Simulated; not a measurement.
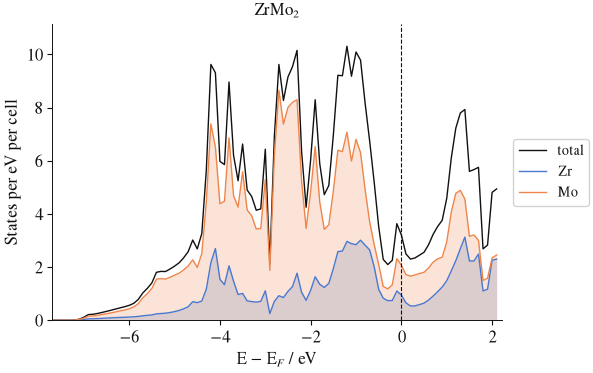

Density of states. Energies are counted from the Fermi level. The partial curves are projected on Löwdin-orthogonalised atomic shells.

System: ZrMo₂, space group Fd-3m (No. 227), 6 atoms in the cell.

DFT HSE06, scalar-relativistic, plane waves, PAW, no spin polarisation, 6×6×6 k mesh, Gaussian smearing of 0.1 eV.

Question: Metal or insulator, and how many states lie at the Fermi level?

Answer: It is a metal. The density of states at the Fermi level is about 2.8 per eV and cell (mean within 0.25 eV), or 0.46 per atom.

Question: What carries the states at the Fermi level?

Answer: By projected weight, the states within 0.3 eV of the Fermi level are Mo (70 %) and Zr (30 %).

Timing: the HSE06 single point behind this (6 atoms in its input) took 21 min of wall time on 2 threads of Arm Neoverse V1. The host was shared, so the time is rough. The program was a development build.
